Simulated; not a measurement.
# Bands by layer and vacuum level of bilayer HfNCl, part 4 of 4

Aim: the bands that angle-resolved photoemission would see on bilayer HfNCl, and the vacuum level.

DFT, PBEsol, plane-wave PAW, default files, scalar-relativistic (the session's first sound run).

So far, gap on the k-mesh (eV): step 3 (relaxing the atoms, PBEsol) 2.20; step 5 (with spin–orbit coupling, PBEsol spin-orbit) 2.19.

### Step 6. Before relaxation

This step: DFT, PBEsol, plane-wave PAW, default files, scalar-relativistic.

The unrelaxed cell shows how much of the result comes from relaxation.

File input.yaml:

```yaml
crystal:
  lattice:
    - [3.564586897, 0.0, 0.0]
    - [-1.782293448, 3.087022806, 0.0]
    - [0.0, 0.0, 30.7283645814]
  atoms:
    - { symbol: Cl, position: [0.0, 0.0, 0.755925833] }
    - { symbol: Hf, position: [0.333333333, 0.666666667, 0.69719546] }
    - { symbol: "N", position: [0.666666667, 0.333333333, 0.682748798] }
    - { symbol: "N", position: [0.333333333, 0.666666667, 0.627165443] }
    - { symbol: Hf, position: [0.666666667, 0.333333333, 0.612718782] }
    - { symbol: Cl, position: [0.0, 0.0, 0.553988409] }
    - { symbol: Cl, position: [0.333333333, 0.666666667, 0.446011591] }
    - { symbol: Hf, position: [0.666666667, 0.333333333, 0.387281218] }
    - { symbol: "N", position: [0.0, 0.0, 0.372834557] }
    - { symbol: "N", position: [0.666666667, 0.333333333, 0.317251202] }
    - { symbol: Hf, position: [0.0, 0.0, 0.30280454] }
    - { symbol: Cl, position: [0.333333333, 0.666666667, 0.244074167] }
kpoints:
  mp_grid: { grid: [12, 12, 1] }
scf:
  occupations: { method: fermi_dirac, width: 0.02 }
  n_extra_bands: 12
hamiltonian:
  xc: pbesol
  pseudopotentials: { kind: paw }
output:
  forces: true
  write_potential: true
  volumetric_format: []
  dos:
    projected: true
    de: 0.05
    e_range: [-30, 12]
    method: { smearing: { sigma: 0.12, scheme: gaussian } }
  eigenstates:
    kpoints:
      - [0.33333333, 0.33333333, 0.0]
      - [0.3125, 0.3125, 0.0]
      - [0.29166667, 0.29166667, 0.0]
      - [0.27083333, 0.27083333, 0.0]
      - [0.25, 0.25, 0.0]
      - [0.22916667, 0.22916667, 0.0]
      # [... 30 more points ...]
      - [0.375, 0.25, 0.0]
      - [0.35416667, 0.29166667, 0.0]
    e_range: [-8.0, 6.0]
    unfold:
      supercell_matrix: [[1, 0, 0], [0, 1, 0], [0, 0, 1]]
      layers:
        axis: 3
        edges: [0.113901, 0.345043, 0.39903, 0.60097, 0.654956, 0.886098]
```

Command:

```bash
$ dft run input.yaml --threads 4 --pin off --max-ram 14336MiB --backend cpu --events-out ev --progress --plain --runs-dir out
```

Numbers of over 12 decimals in the logs are rounded to 6 here.

What it wrote:

```text
[...]
Crystal: 12 atoms, lattice volume = 338.134 Å³
Basis set: ecut = 420 eV, 6529 PW (Γ), exchange–correlation on 48×48×432 points (8 copies of the dense FFT grid, shifted against one another)
Bands: 88, of which v1, the nominal top of the filled ones, is band 76 counted from 1 (75 counted from 0)
Symmetry: 12 space group operations
[...]
k-points: 19 of 144
[...]
SCF iter   1: F=—  HF=-68172.293106 eV  |F-HF|=—  |Δ(HF+E_count)|=         —  Δρ=7.27e-3  dr2=3.77e-1  ethr=1.77e-3  ⟨swp⟩=7.4  Hψ=6507  notcnv=0  defer=8
[...]
SCF iter   9: F=-68172.220097 eV  HF=-68172.220097 eV  |F-HF|=2.21e-8  |Δ(HF+E_count)|=   8.39e-8  Δρ=2.34e-6  dr2=2.60e-8  ethr=6.58e-11  ⟨swp⟩=8.4  Hψ=14013  notcnv=0
SCF 1 converged in 9 iterations: F = -68172.220097 eV  dr2 = 2.60e-8
[...]
SCF converged after 9 iterations
Free energy (F): -68172.220097 eV
[...]
Internal energy: -68172.220097 eV  (E = F + TS)
E sigma→0 (E₀):  -68172.220097 eV
Fermi energy:    4.865230 eV
[...]
--- Forces (eV/Å), atoms counted from 1 ---
  atom   1  Cl    -0.00000000    -0.00000000    -0.13305838
  atom   2  Hf    -0.00000000    -0.00000000     0.03220278
  atom   3  N      0.00000000     0.00000000     0.02592544
  atom   4  N     -0.00000000    -0.00000000    -0.02684094
  atom   5  Hf     0.00000000     0.00000000    -0.02954273
  atom   6  Cl     0.00000000     0.00000000     0.14683891
  atom   7  Cl    -0.00000000    -0.00000000    -0.14683891
  atom   8  Hf    -0.00000000     0.00000000     0.02954273
  atom   9  N      0.00000000     0.00000000     0.02684094
  atom  10  N     -0.00000000    -0.00000000    -0.02592544
  atom  11  Hf     0.00000000     0.00000000    -0.03220278
  atom  12  Cl     0.00000000     0.00000000     0.13305838
  max |Σ_I F_I| component: 1.76e-16 eV/Å
--- Band table (eV; the first three rows and the last of 19) ---
  k-point 0: bands = [... 72 lower, 2.4802, 2.4802, 3.6200, 3.7497, 7.1336, 7.1336, 7.1338, 7.1338, ... 8 higher]
  k-point 1: bands = [... 72 lower, 2.4623, 2.4852, 3.6374, 3.7194, 7.1876, 7.1909, 7.1915, 7.2056, ... 8 higher]
  k-point 2: bands = [... 72 lower, 2.4063, 2.4336, 3.5341, 3.5570, 7.2890, 7.3254, 7.3294, 7.3342, ... 8 higher]
  k-point 18: bands = [... 72 lower, 2.3805, 2.3805, 3.5405, 3.5405, 5.9914, 5.9914, 7.2121, 7.2121, ... 8 higher]
```

The job ended after 26 s (4 threads of Arm Neoverse V2, shared host; peak memory 1.4 GiB; 1.7 min of CPU time).

This step gave:

| Property | Result |
| --- | --- |
| free energy | -68172.2201 eV |
| Fermi energy | 4.865 eV |
| gap on the k-mesh | 2.242 eV |
| ionisation potential, upper face | 6.647 eV |
| upper vacuum level less the lowest empty level (Kohn–Sham affinity) | 4.405 eV |
| ionisation potential, lower face | 6.647 eV |

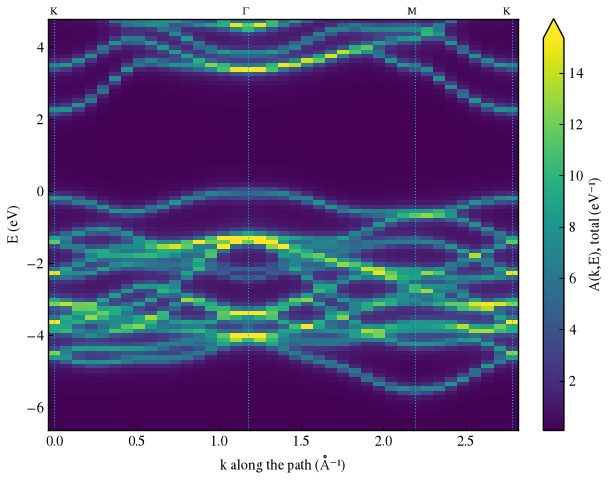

A(k,E), total over k along the path and E. Zero: valence-band maximum.

Peaks of A(k,E) at the labelled points: for each region the eleven nearest the zero at most, each over 6 % of that point's highest, and the highest may be left out; weight and spread sum the levels within three half widths or 0.3 eV, so near peaks share levels. Peaks of the spectral function, the first 40 of 91 rows:

```
point  weight on  E (eV)  A (1/eV)  weight near the peak  rms spread of levels (eV)
    K      total   -4.54     16.03                     4                      0.008
    K      total   -3.84     10.54                     6                      0.103
    K      total   -3.64     15.66                     6                      0.103
    K      total   -3.08      15.9                     4                      0.014
    K      total   -2.28     14.94                     4                      0.024
    K      total   -1.36     16.07                     4                      0.001
    K      total    -0.2     8.077                     2                          0
    K      total    2.24     7.994                     2                          0
    K      total    3.46         8                     2                          0
    K        top   -4.54     3.957                 0.991                      0.009
    K        top   -3.84     2.632                 1.496                      0.101
    K        top   -3.64     4.016                 1.496                      0.101
    K        top   -3.08     4.057                 1.017                      0.014
    K        top   -2.26     3.916                 0.998                      0.014
    K        top   -1.36     4.006                 0.998                      0.001
    K        top    -0.2     2.019                   0.5                          0
    K        top    2.24     1.992                 0.498                          0
    K        top    3.46     2.006                 0.501                          0
    K     middle   -4.54     4.924                 1.225                      0.006
    K     middle   -3.64     6.424                 1.893                      0.056
    K     middle    -3.1     6.665                 1.691                      0.014
    K     middle   -2.26      2.92                 0.793                      0.028
    K     middle   -1.36     2.556                 0.632                      0.001
    K     middle    2.24     0.717                 0.177                          0
    K     middle    3.46     0.986                 0.245                          0
    Γ      total   -4.02     19.63                     6                      0.071
    Γ      total   -3.68     6.611                     6                      0.105
    Γ      total    -3.4     20.49                     6                      0.105
    Γ      total   -2.44     4.686                     2                      0.135
    Γ      total   -2.18     4.678                     2                      0.135
    Γ      total    -1.3     27.64                     8                      0.032
    Γ      total   -0.12     5.322                     2                      0.065
    Γ      total       0     5.291                     2                      0.065
    Γ      total    3.38     16.11                     4                          0
    Γ      total    3.82     8.699                     2                          0
    Γ      total    4.56     16.45                     6                      0.129
    Γ        top   -4.02     4.987                 1.469                      0.063
    Γ        top   -3.68     1.822                 1.535                      0.111
    Γ        top    -3.4     5.101                 1.535                      0.111
    Γ        top   -2.44     1.247                 0.499                      0.134
```

The planar mean, electrostatic potential oscillates, so the rows of the table below give means over windows of 2.42 Å about each position, cut where the curve ends. Its maxima inside the range that stand out by 2 % of the span (Å: eV): 8.3: -1.29, 10.7: 1.16, 12.9: -1.28, 15.4: 6.40, 17.8: -1.28, 20.1: 1.16, 22.5: -1.29. Its minima: 7.5: -5.17, 9.5: -14.2, 11.7: -14.3, 13.7: -5.17, 17.1: -5.17, 19.1: -14.3, 21.2: -14.2, 23.2: -5.17.

From the valence-band maximum. The planar mean, electrostatic potential by z; means over each step:

```
z (Å)  planar mean, electrostatic potential (eV)
 1.21                                       6.65
 3.63                                       6.65
 6.05                                       4.77
 8.47                                      -6.39
10.89                                      -7.34
13.31                                      -3.34
15.73                                       3.76
18.15                                      -6.97
20.57                                      -7.08
22.99                                      -2.45
25.41                                       6.46
27.83                                       6.65
30.25                                       6.65
```

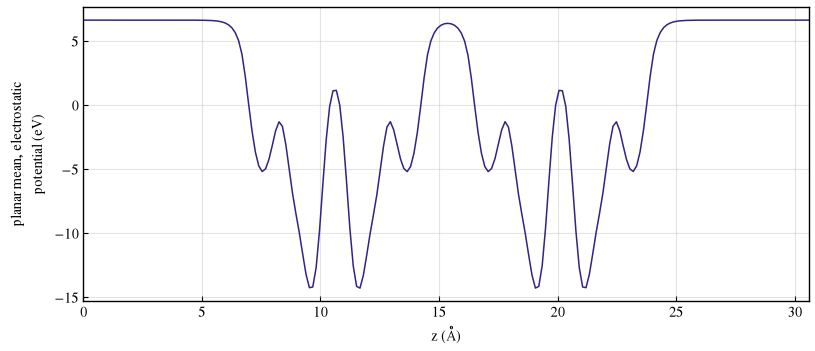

Planar mean, electrostatic potential, plotted against z.

Levels are drawn here with a half width of 0.08 eV, so heights of A(k,E) don't compare between steps with other widths.

The two runs compared:

```
                                                                quantity  this run  base run  difference
                                   ionisation potential, upper face (eV)    6.6466    6.5599      0.0867
upper vacuum level less the lowest empty level (Kohn–Sham affinity) (eV)     4.405    4.3554      0.0496
                                                  gap on the k-mesh (eV)    2.2417    2.2045      0.0372
```

One result that differs is the gap on the k-mesh, 2.24 eV against 2.20 eV.

### Step 7. Maps in the surface zone

Analysers record intensity over the zone at fixed energy, so the same weights are taken on a square grid of wave vectors.

File input.yaml:

```yaml
crystal:
  lattice:
    - [3.5645868965, -3.0e-10, 0.0]
    - [-1.782293448, 3.0870228065, 0.0]
    - [0.0, 0.0, 30.7283645814]
  atoms:
    - { symbol: Cl, position: [0.0, 0.0, 0.7447945795] }
    - { symbol: Hf, position: [0.3333333333, 0.6666666667, 0.6868394016] }
    - { symbol: "N", position: [0.6666666667, 0.3333333333, 0.6726548718] }
    - { symbol: "N", position: [0.3333333333, 0.6666666667, 0.617208587] }
    - { symbol: Hf, position: [0.6666666667, 0.3333333333, 0.6030409667] }
    - { symbol: Cl, position: [0.0, 0.0, 0.5454709503] }
    - { symbol: Cl, position: [0.3333333333, 0.6666666667, 0.4545290497] }
    - { symbol: Hf, position: [0.6666666667, 0.3333333333, 0.3969590333] }
    - { symbol: "N", position: [0.0, 0.0, 0.382791413] }
    - { symbol: "N", position: [0.6666666667, 0.3333333333, 0.3273451282] }
    - { symbol: Hf, position: [0.0, 0.0, 0.3131605984] }
    - { symbol: Cl, position: [0.3333333333, 0.6666666667, 0.2552054205] }
kpoints:
  mp_grid: { grid: [12, 12, 1] }
scf:
  occupations: { method: fermi_dirac, width: 0.02 }
  n_extra_bands: 12
hamiltonian:
  xc: pbesol
  pseudopotentials: { kind: paw }
output:
  forces: true
  write_potential: true
  volumetric_format: []
  eigenstates:
    kpoints:
      - [0.2840401, -0.2620595, 0.0]
      - [0.3556361, -0.2978575, 0.0]
      - [0.4272321, -0.3336555, 0.0]
      - [0.4988281, -0.3694535, 0.0]
      - [-0.4295759, -0.4052515, 0.0]
      - [-0.3579799, -0.4410495, 0.0]
      # [... 113 more points ...]
      - [-0.071596, 0.035798, 0.0]
      - [0.0, 0.0, 0.0]
    e_range: [-3.0, 1.5]
    unfold:
      supercell_matrix: [[1, 0, 0], [0, 1, 0], [0, 0, 1]]
      layers:
        axis: 3
        edges: [0.125032, 0.355068, 0.400136, 0.599864, 0.644931, 0.874967]
```

What it wrote:

```text
[...]
Crystal: 12 atoms, lattice volume = 338.134 Å³
Basis set: ecut = 420 eV, 6529 PW (Γ), exchange–correlation on 48×48×432 points (8 copies of the dense FFT grid, shifted against one another)
Bands: 88, of which v1, the nominal top of the filled ones, is band 76 counted from 1 (75 counted from 0)
Symmetry: 12 space group operations
[...]
k-points: 19 of 144
[...]
SCF iter   1: F=—  HF=-68172.261986 eV  |F-HF|=—  |Δ(HF+E_count)|=         —  Δρ=7.42e-3  dr2=4.10e-1  ethr=1.77e-3  ⟨swp⟩=7.6  Hψ=6659  notcnv=0  defer=6
[...]
SCF iter   9: F=-68172.184298 eV  HF=-68172.184298 eV  |F-HF|=1.94e-9  |Δ(HF+E_count)|=   5.56e-8  Δρ=1.77e-6  dr2=1.20e-8  ethr=6.58e-11  ⟨swp⟩=18.6  Hψ=16543  notcnv=0
SCF 1 converged in 9 iterations: F = -68172.184298 eV  dr2 = 1.20e-8
[...]
SCF converged after 9 iterations
Free energy (F): -68172.184298 eV
[...]
Internal energy: -68172.184298 eV  (E = F + TS)
E sigma→0 (E₀):  -68172.184298 eV
Fermi energy:    4.911234 eV
[...]
--- Forces (eV/Å), atoms counted from 1 ---
  atom   1  Cl     0.00000000     0.00000000     0.05374708
  atom   2  Hf     0.00000000     0.00000000     0.06573523
  atom   3  N     -0.00000000    -0.00000000     0.00422936
  atom   4  N      0.00000000     0.00000000     0.01770049
  atom   5  Hf    -0.00000000    -0.00000000     0.01848119
  atom   6  Cl    -0.00000000    -0.00000000     0.00479186
  atom   7  Cl     0.00000000     0.00000000    -0.00479186
  atom   8  Hf     0.00000000     0.00000000    -0.01848119
  atom   9  N     -0.00000000     0.00000000    -0.01770049
  atom  10  N      0.00000000     0.00000000    -0.00422936
  atom  11  Hf    -0.00000000    -0.00000000    -0.06573523
  atom  12  Cl    -0.00000000    -0.00000000    -0.05374708
  max |Σ_I F_I| component: 6.48e-17 eV/Å
--- Band table (eV; the first three rows and the last of 19) ---
  k-point 0: bands = [... 72 lower, 2.4623, 2.4623, 3.6117, 3.8187, 7.1460, 7.1460, 7.1463, 7.1463, ... 8 higher]
  k-point 1: bands = [... 72 lower, 2.4224, 2.4759, 3.6423, 3.7693, 7.2018, 7.2079, 7.2130, 7.2360, ... 8 higher]
  k-point 2: bands = [... 72 lower, 2.3692, 2.4392, 3.5579, 3.5807, 7.3136, 7.3523, 7.3649, 7.3862, ... 8 higher]
  k-point 18: bands = [... 72 lower, 2.4155, 2.4155, 3.5998, 3.5998, 6.0233, 6.0233, 7.2917, 7.2917, ... 8 higher]
```

It took 51 s on 4 threads; peak memory 2 GiB.

This step gave:

```
free energy                                                         : -68172.1843 eV
Fermi energy                                                        : 4.911 eV
gap on the k-mesh                                                   : 2.205 eV
ionisation potential, upper face                                    : 6.560 eV
upper vacuum level less the lowest empty level (Kohn–Sham affinity) : 4.355 eV
ionisation potential, lower face                                    : 6.560 eV
```

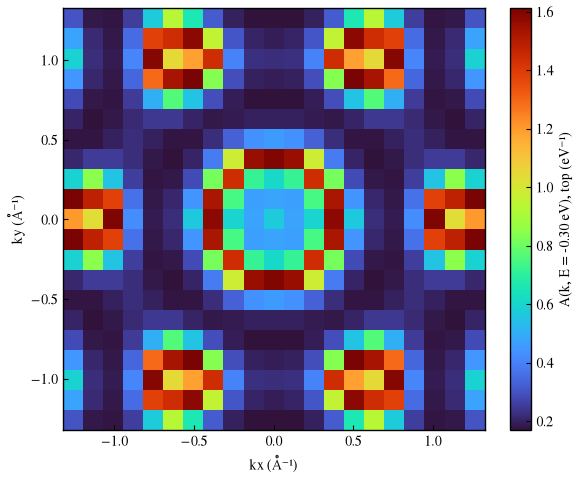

A(k, E = -0.30 eV), top over kx and ky. Zero: valence-band maximum; centre [0, 0, 0]; axes [1, 0, 0], [0, 1, 0].

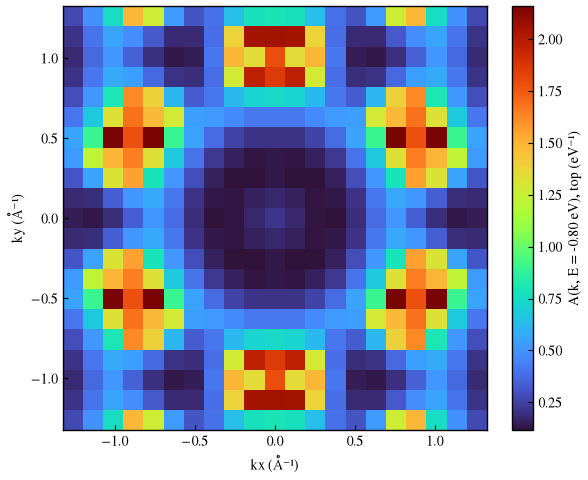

A(k, E = -0.80 eV), top over kx and ky. Zero: valence-band maximum; centre [0, 0, 0]; axes [1, 0, 0], [0, 1, 0].

Levels are drawn here with a half width of 0.1 eV, so heights of A(k,E) don't compare between steps with other widths.

In the map at -0.30 eV the intensity peaks 1.02 Å⁻¹ from the map's centre (the map runs past the first zone), and 33 % of the points pass 30 % of that peak; the grid step of 0.13 Å⁻¹ is coarse against sharp contours.

### Step 8. Summary of results

| Property | Result |
| --- | --- |
| ionisation potential | 6.56 eV |
| electron affinity (Kohn–Sham) | 4.36 eV |
| Hf 5d centre of the filled part above −10 eV, from the plotted curve, layer 3 | -3.17 eV |

In words: The valence top of bilayer HfNCl lies 6.56 eV below the vacuum and the lowest empty level 4.36 eV without spin–orbit coupling (6.56 and 4.37 eV with it). The gap on the path is indirect, from Γ to K; with spin–orbit coupling it is indirect, from Γ to K, 2.19 eV. At 21.2 eV the valence spectrum has its highest listed peaks within 9.35 eV at 0.6 eV (N 2p), 1.8 eV (Cl 3p) and 3.9 eV (mixed, Cl 3p leading). At 1486.7 eV the valence spectrum has its highest listed peak within 13 eV at 10.8 eV (Hf 4f). The shell named is the one with most of the intensity, cross sections included, not always the one with most states there. In the main run, from 1486.7 eV towards hard X-rays the Cl 3s share grows by 15 points, as its cross section falls more slowly with photon energy than those of the shells it gains on. With spin-orbit coupling on, the ionisation potential stays within 0.02 eV. With the starting positions, the ionisation potential moves from 6.56 to 6.65 eV. The structure comes from a computed Materials Project entry, not from a measurement. The in-plane lattice is the parent's, not this functional's own, and band edges are sensitive to such strain. Semilocal functionals put filled localised shells such as Hf 4f too near the top of the filled states. The affinity uses the Kohn–Sham gap, which is too small, so the true affinity is lower and the true ionisation potential usually higher.

[Logs are printed without paths, hosts, clocks, repeated set-up lines and the standing remarks that a program may print on its own settings, such as how far it seeks lower states.]

[Hosts, paths, dates, database ids (printed as entryN), source tags and the programs' standing remarks are cut or masked in the printed files.]

[Maps of the electrostatic potential energy from the program leave out the sawtooth potential of an applied field or a dipole correction, so their vacuum need not be flat; work functions include it.]
